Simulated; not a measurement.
# Ga_Sn (+1) in a 72-atom cell of SnO2 (P4_2/mnm), part 2 of 2

How does the lattice of SnO2 (P4_2/mnm) respond to Ga_Sn at charge +1, and which states lie at the filling edge? The model is a cell of 72 host atoms with 1 Sn taken out and 1 Ga put in.

Plane-wave PAW DFT, r2SCAN; relaxation and single points of a defect supercell at fixed charge in a uniform background.

So far: Set-up; Relaxing the atoms, r2SCAN.

### Step 3. Levels and charges at this geometry

Level of this step: plane-wave PAW DFT, r2SCAN; single point of a charged defect supercell on the structure relaxed with r2SCAN; PAW set soft_1.

The relaxed structure is kept and the sampling changed to a 2×2×2 shifted mesh. This run also reports how far each state near the gap is spread.

The sampling is now a 2×2×2 shifted mesh.

The input, qp1.point/input.yaml:

```yaml
crystal:
  checkpoint: "../qp1.relax.run"
  host: checkpoint
total_charge: 1
basis:
  ecutwfc: 500
  xc_grid: 2
hamiltonian:
  xc: r2scan
  pseudopotentials: { kind: paw, paw: { folder: soft_1 } }
kpoints:
  mp_grid: { grid: [2, 2, 2], shift: [0.5, 0.5, 0.5] }
scf:
  occupations: { method: fermi_dirac, width: 0.01 }
  max_iter: 80
output:
  forces: true
  eigenvalues: true
  charged_corrections:
    epsilon: [4.6, 4.6, 4.91]
    static_epsilon: [13.48, 13.48, 10.42]
    defect_position: [0.5, 0.5, 0.666667]
  eigenstates: { localisation: true }
  populations: true
  band_densities: [{ bands: [v1, v1] }, { bands: [c1, c1] }]
  write_density: true
  write_potential: true
  volumetric_format: npy
checkpoint:
  read: "../qp1.relax.run"
  write: "../qp1.point.run"
  compress: false
  write_wavefunctions: false
  write_every: 100000
```

Started as:

```
dft run input.yaml --threads 8 --pin off --max-ram 15073MiB --backend cpu --events-out ev --progress --plain --runs-dir out
```

Numbers of over 12 decimals in the logs are rounded to 6 here.

The log of the run:

```text
[...]
crystal.checkpoint: the structure is that of <dir>, a `relax` run, at its step 4: its result, under r2scan at a charge of 1 e; 72 atoms read, 0 with a starting moment; crystal.structure_sha256 for this input is
[...]
Crystal: 72 atoms, lattice volume = 869.415 Å³
Basis set: ecut = 500 eV, 22119 PW (Γ), exchange–correlation on 144×144×144 points (8 copies of the dense FFT grid, shifted against one another)
Bands: 383, of which v1, the nominal top of the filled ones, is band 311 counted from 1 (310 counted from 0)
Symmetry: 1 space group operations
[...]
k-points: 4 of 8 (time reversal used)
[...]
Stability of the state it starts from, as read at its close in the unpolarized treatment: not read negative (Ritz values of 1 − χ₀K, real part plus size of imaginary part, from 1.0 to 1.1, by its mixing steps under no symmetry)
[...]
SCF iter   9: F=-169988.989827 eV  HF=-169988.989827 eV  |F-HF|=5.58e-8  |Δ(HF+E_count)|=   1.45e-8  Δρ=2.76e-6  dr2=7.79e-8  dr2_τ=6.14e-9  ethr=1.61e-11  ⟨swp⟩=12.5  Hψ=10026  notcnv=0
SCF 1 converged in 9 iterations: F = -169988.989827 eV  dr2 = 7.79e-8
[...]
SCF converged after 9 iterations
Free energy (F): -169988.989827 eV
[...]
Internal energy: -169988.989826 eV  (E = F + TS)
E sigma→0 (E₀):  -169988.989827 eV
Entropy (-TS):   -0.000001 eV (-0.000 meV/atom)
Fermi energy:    8.446571 eV
[...]
--- Forces (eV/Å), atoms counted from 1 ---
  atom   1  Sn     0.00024033     0.00348483    -0.01632003
  atom   2  Sn     0.00625024     0.00497459    -0.00538166
  [... 15 atoms left out ...]
  atom  18  O      0.00114887    -0.00069940    -0.00296324
  [... 9 atoms left out ...]
  atom  28  O     -0.00253661     0.00699563     0.00131257
  [... 5 atoms left out ...]
  atom  34  O     -0.00560755     0.00265659    -0.00024831
  [... 10 atoms left out ...]
  atom  45  O      0.00485103     0.00097998     0.00072147
  [... 5 atoms left out ...]
  atom  51  O      0.00343290    -0.00682441    -0.00296087
  [... 1 atom left out ...]
  atom  53  O     -0.00023800     0.00565705     0.00026995
  [... 2 atoms left out ...]
  atom  56  Sn    -0.01288831    -0.00928112     0.00325968
  [... 5 atoms left out ...]
  atom  62  Sn     0.00927757     0.00557131    -0.00312341
  [... 5 atoms left out ...]
  atom  68  Ga     0.00218861    -0.00273535    -0.00025586
  [... 2 atoms left out ...]
  atom  71  O     -0.00048782     0.00091095     0.00393414
  [... 1 atom left out ...]
  max |Σ_I F_I| component: 1.01e-3 eV/Å
[...]
F Makov-Payne    = n/a  (the rows are of the electrons' constant alone; dft place-levels tells what screens the charge)
[...]
--- Band table (eV) ---
[...]
[... further k-points left out ...]
--- Löwdin populations: 72 sites ---
  site symbol       q [e]
     0     Sn     12.1326
     1     Sn     12.1376
  [... 15 atoms left out ...]
    17      O      6.7628
  [... 9 atoms left out ...]
    27      O      6.7784
  [... 5 atoms left out ...]
    33      O      6.7782
  [... 10 atoms left out ...]
    44      O      6.7782
  [... 5 atoms left out ...]
    50      O      6.7783
  [... 1 atom left out ...]
    52      O      6.8385
  [... 2 atoms left out ...]
    55     Sn     12.1321
  [... 5 atoms left out ...]
    61     Sn     12.1321
  [... 5 atoms left out ...]
    67     Ga     11.9037
  [... 2 atoms left out ...]
    70      O      6.7629
  [... 1 atom left out ...]
  spilling = 0.004843 (of n_electrons = 622.000000)
--- Band densities, each state counted as filled ---
  window                                       electrons  max residual (eV)  cut levels
  bands: [v1, v1]                               2.000000             1.2e-9           0
  bands: [c1, c1]                               2.000000             9.3e-5           0
```

It took 97 s on 8 threads of Arm Neoverse V2, shared host; peak memory 7.4 GiB; 13 min of CPU time.

Under r2SCAN at a 2×2×2 shifted mesh the largest force component on this structure is 0.02 eV/Å.

From eigenstates.tsv, first k-point; energies on the run's zero. The participation number counts the atoms that a state is spread over, of 72; bands count from 0.

```tsv
spin	band	energy (eV)	occupation	participation	largest share on	share
both	305	8.106	2.00	32.5	O60	0.05
both	306	8.141	2.00	33.6	O34	0.05
both	307	8.152	2.00	39.7	O11	0.04
both	308	8.225	2.00	30.5	O53	0.06
both	309	8.237	2.00	35.8	O6	0.05
both	310	8.310	2.00	19.6	O18	0.12
both	311	8.583	0.00	37.0	O18	0.05
both	312	11.622	0.00	69.1	Sn19	0.02
both	313	13.117	0.00	47.2	Sn20	0.04
both	314	13.173	0.00	46.5	Sn14	0.05
both	315	13.369	0.00	65.7	Sn67	0.03
```

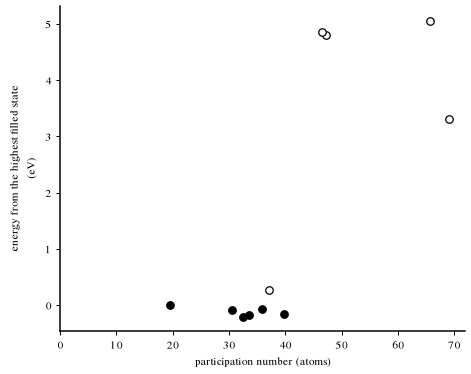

States next to the filling edge at the first k-point: energy against spread. Filled marks are occupied, open marks empty.

Under r2SCAN at the first k-point of a 2×2×2 shifted mesh, the highest filled state is spread over 20 of 72 atoms, and the lowest empty one, 0.27 eV above it, is spread over 37 of 72 atoms.

Valence electrons by atom (Löwdin), nearest atoms first, with the excess over far atoms of the same element, which can also hold differences between inequivalent host sites (the log counts sites from 0):

```tsv
atom	distance from the centre (Å)	electrons	excess
Ga68	0.01	11.904	-
O45	2.00	6.778	-0.066
O18	2.00	6.763	-0.081
O71	2.01	6.763	-0.081
O51	2.01	6.778	-0.066
O28	2.01	6.778	-0.065
O34	2.02	6.778	-0.066
Sn62	3.16	12.132	-0.001
```

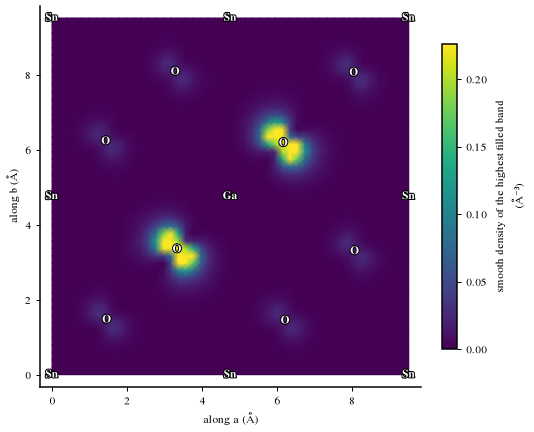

Smooth density of the highest filled band in the ab plane at fractional z = 0.667, through the centre, with atoms of Sn and O and Ga within 0.45 Å of it.

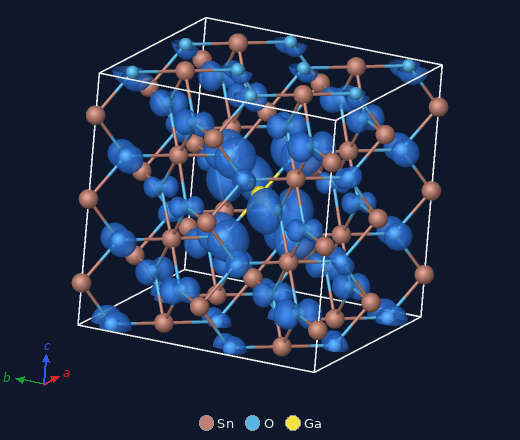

Surface of smooth density of the highest filled band = 0.0075 Å⁻³, which holds about 70 % of the integral of its size.

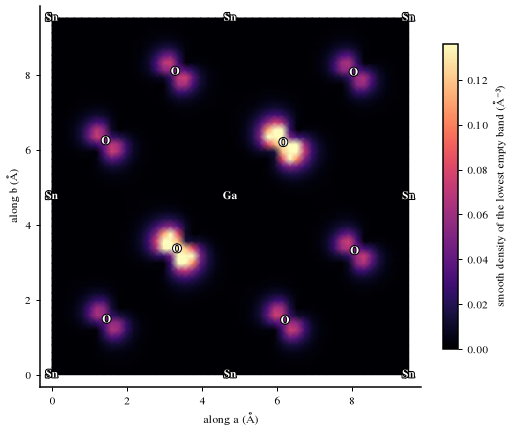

Smooth density of the lowest empty band in the ab plane at fractional z = 0.667, through the centre, with atoms of Sn and O and Ga within 0.45 Å of it.

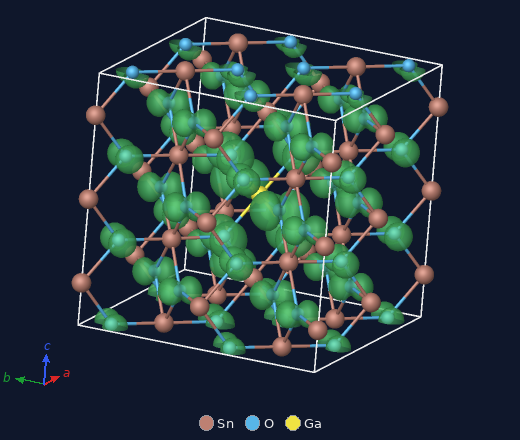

Surface of smooth density of the lowest empty band = 0.0077 Å⁻³, which holds about 70 % of the integral of its size.

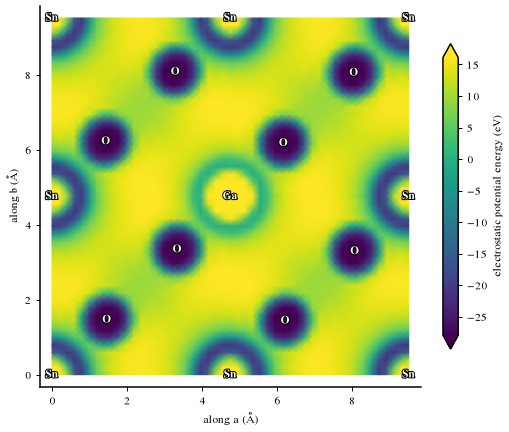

Electrostatic potential energy in the ab plane at fractional z = 0.667, through the centre, with atoms of Sn and O and Ga within 0.45 Å of it. With pseudopotentials it is smooth inside the atoms' cores, unlike the true potential.

From the caveats of place-levels on the r2SCAN run of this state at a 2×2×2 shifted mesh, each cut to its opening words:

- charge +1: it parts from the run at its places by a charge that spreads by about 4.6 Å along one vector (1.6 Å or more is wide), by its potential at epsilon [4.6, 4.6, [...]
- charge +1: a band-filling correction moves a carrier to the host's band edge, which changes its energy by -0.236 eV

### Step 4. What came out

- charge: +1
- total moment: none, the run has no spin polarisation
- energy gained in the first finished relaxation of this state as set up: 1.79 eV, from the randomly displaced start
- largest displacement from the ideal sites: 0.06 Å
- neighbours of Ga68: O 2.01, O 2.01, O 2.01, O 2.01, O 2.01, O 2.01 Å
- move of Ga68 off its site: 0.00 Å
- highest filled state at the first k-point: spread over 20 of 72 atoms
- lowest empty state at the first k-point: 0.27 eV above it, spread over 37 of 72 atoms

In words: At charge +1 the cell relaxes by 1.79 eV from its start (a figure that depends in part on that start) in its first finished relaxation; after the last one (r2SCAN) atoms stand up to 0.06 Å from the ideal sites; at the first k-point the highest filled state is spread over 20 of 72 atoms and the lowest empty one lies 0.27 eV above it. place-levels (r2SCAN) holds charge +1 at 0 μB (lowest) and 2 μB (0.13 eV over the lowest), and puts (+1/0) at 0.00 eV (with band filling) above the valence top, with a gap of 1.80 eV. The energy fell by 1.795 eV from the randomly displaced start; against the sites as typed, O45 ends farthest off, by 0.06 Å, once the mean shift is taken out. Against a neutral run at the same places, place-levels reads the difference in charge as wide (4.60 Å where it is widest against the cell, wide from 1.65 Å); the carrier so read can be that of either run. Under r2SCAN at a 2×2×2 shifted mesh, the place-levels run that reads this state adds a band-filling term of -0.24 eV, which it does where it finds carriers beyond a band edge of the host. Keep in mind: r2SCAN makes the gap too small and tends to spread out bound carriers; spin–orbit coupling, which can matter with heavy atoms, is left out.

[Logs are printed without paths, hosts, clocks, repeated set-up lines and the standing remarks that a program may print on its own settings, such as how far it seeks lower states.]

[Hosts, paths, dates, database ids (printed as entryN), source tags and the programs' standing remarks are cut or masked in the printed files.]

[A defect's name tells the site on which it was built; relaxed atoms can leave that site.]

[For some hosts the program warned that the k-mesh of the response run may be too coarse for force constants and the static dielectric constant; such warnings are not shown here.]
